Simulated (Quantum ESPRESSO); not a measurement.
# X-ray emission from the valence band of Li₂O

Li₂O, cubic, space group Fm3̄m (No. 225), a = 4.610 Å. Computed with PBE in Quantum ESPRESSO (a plane-wave cutoff of 544 eV and 10 × 10 × 10 k-points). Each emission line was made from the density of states around the emitting atom, broadened by 0.5 eV (Gaussian, full width), by the core hole's lifetime and by 0.08 eV more for each eV of depth, for the lifetime of the hole that is left in the band, without transition matrix elements; energies count from the valence-band top, not from the core level.

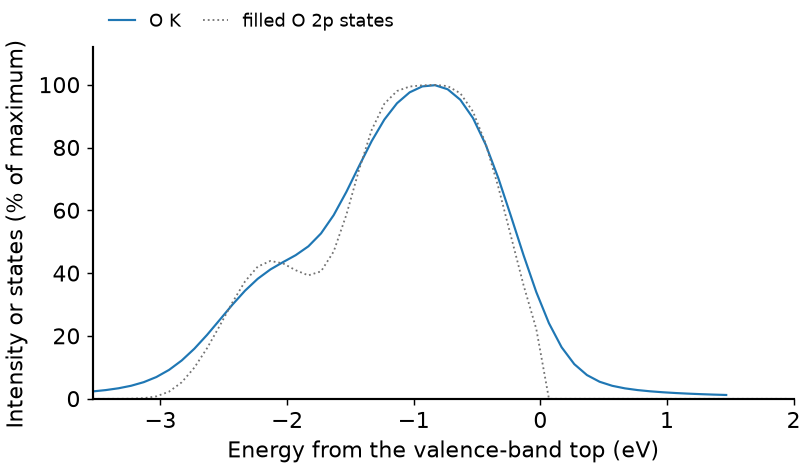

The maximum: O K at −0.9 eV. Each line shows only some of the states around its own atom: O K the p states of O.

Measured cost of this study's runs, whether or not they are used above (PBE, Li2O, 3 atoms, k-mesh 10×10×10, cutoff 544.2 eV), all on 4 MPI ranks of Arm Neoverse N1, shared host:

| program | run | wall time |
| --- | --- | --- |
| Quantum ESPRESSO's pw.x | SCF | 4.2 s |
| Quantum ESPRESSO's projwfc.x | projections | 1.6 s |

Each time is that of one step. Some steps read the files of earlier runs, which need not all be listed here.

[This study's Quantum ESPRESSO runs used version 7.5.]
